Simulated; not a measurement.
Single-point calculation of COSeSi

- system: COSeSi
- method: RKS B3LYP-D4/def2-TZVPP

The geometry comes from this level: PBE0-D4/def2-TZVP.

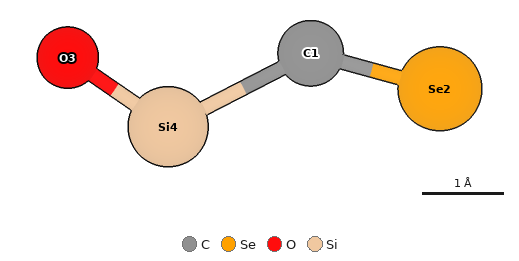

*The structure as given in the input (ball-and-stick view, seen on its broad side; atoms are numbered from 1 in the order of the input).*

Bond lengths as drawn: C–Se 1.68 Å, C–Si 2.01 Å and O–Si 1.52 Å.

### The input
```yaml
crystal:
  periodic: [false, false, false]
  atoms:
    - {symbol: C, position_ang: [-0.204777, 0.772255, 0.366816]}
    - {symbol: Se, position_ang: [-0.024953, 2.423219, 0.122018]}
    - {symbol: O, position_ang: [-0.087521, -2.259917, 0.071914]}
    - {symbol: Si, position_ang: [0.317251, -0.935558, -0.560749]}
basis:
  gaussian: {orbitals: def2-TZVPP}
hamiltonian: {xc: {name: B3LYP}, dispersion: d4}
```

Launch command:
```bash
dft run in.yaml --threads 2 --pin off --events-out ev --progress --plain --max-ram 4352MiB
```

### Output
```
Functional definition: B3LYP
  name "B3LYP"
  cite "Stephens, Devlin, Chabalowski & Frisch, J. Phys. Chem. 98, 11623 (1994) doi:10.1021/j100096a001"
  cite "Becke, Phys. Rev. A 38, 3098 (1988) doi:10.1103/PhysRevA.38.3098"
  cite "Lee, Yang & Parr, Phys. Rev. B 37, 785 (1988) doi:10.1103/PhysRevB.37.785"
  cite "Vosko, Wilk & Nusair, Can. J. Phys. 58, 1200 (1980) doi:10.1139/p80-159"
  parameter a0 = 0.2
  parameter ax = 0.72
  parameter ac = 0.81
  exchange = (1 - a0 - ax)*slater_x + ax*b88_x + a0*exact_x
  correlation = (1 - ac)*vwn_rpa_c + ac*lyp_c
1031 factors; their error is unknown
mean field evaluation 1: about -76293.6328 eV, gradient 9.1e1 eV
mean field evaluation 2: about -76005.5487 eV, gradient 2.2e2 eV
mean field evaluation 4: about -76302.2287 eV, gradient 6.1e1 eV
mean field evaluation 8: about -76311.1925 eV, gradient 6.8e-1 eV
mean field evaluation 16: about -76311.5382 eV, gradient 2.5e-4 eV
mean field -76311.53815081 eV, -2804.3973012239 hartree, gradient 5.8e-5 eV, S^2 0.000000; 0 other end points of the search recorded, 0 dependent functions left out
reference -76311.53837477 eV, -2804.3973094542 hartree; 31, 31 occupied and 121, 121 virtual orbitals, 1031 factors
Total energy: -76311.73645128 eV, -2804.4045886318 hartree
```

### Results in brief

```tsv
quantity	value
outcome	converged
total energy	−76311.7365 eV
mean-field energy	−76311.5384 eV
dispersion energy	−0.1981 eV
SCF solution under orbital rotations	stable
hardware	2 threads of Arm Neoverse N1, 15 GiB of memory available, shared host
wall time	4.2 s (CPU time 8.1 s)
peak memory	0.35 GiB
```
